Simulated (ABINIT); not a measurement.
# Band structure of RbBr

RbBr (space group Fm3̄m, No. 225), a = 6.854 Å. These bands were calculated in ABINIT with the PBE functional (a plane-wave cutoff of 517 eV). Dots are the computed points. Zero is the top of the valence band.

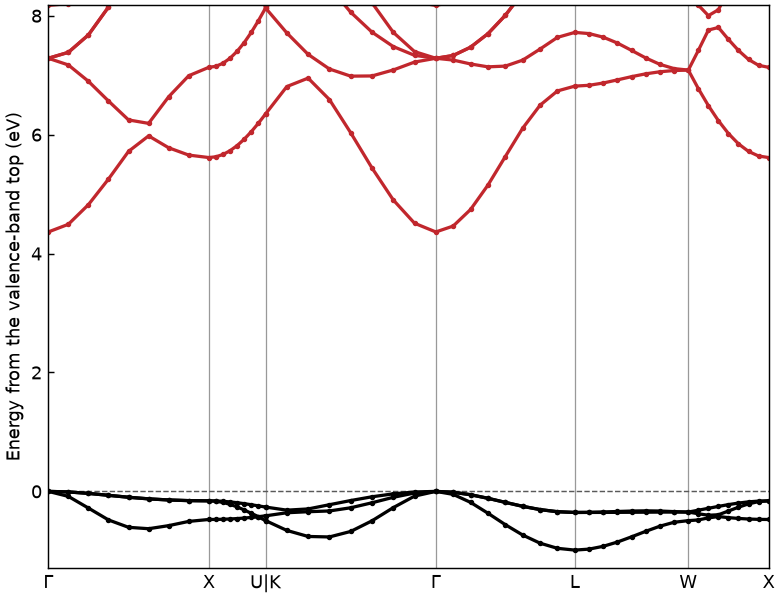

## Exercises

1. Where on the path is the highest filled state?
2. Where does the lowest empty state lie?
3. Is the gap on this path direct, and how large is it?

## Answers

1. At Γ.
2. At Γ.
3. Direct, 4.36 eV.

PBE as a rule gives too small a gap, so the measured one is probably larger. The run leaves out spin–orbit coupling, which splits some of these bands by up to a few tenths of an eV.

Wall times in the study that this comes from, which may hold more runs than are used here (ABINIT, PBE, RbBr, 2 atoms, cutoff 19 Ha), all on 4 MPI ranks of Arm Neoverse V2, shared host:

| run | k-mesh | wall time |
| --- | --- | --- |
| SCF | 6×6×6 | 4.8 s |
| bands | – | 7.3 s |

Each time is that of one step. Some steps read the files of earlier runs, which need not all be listed here.
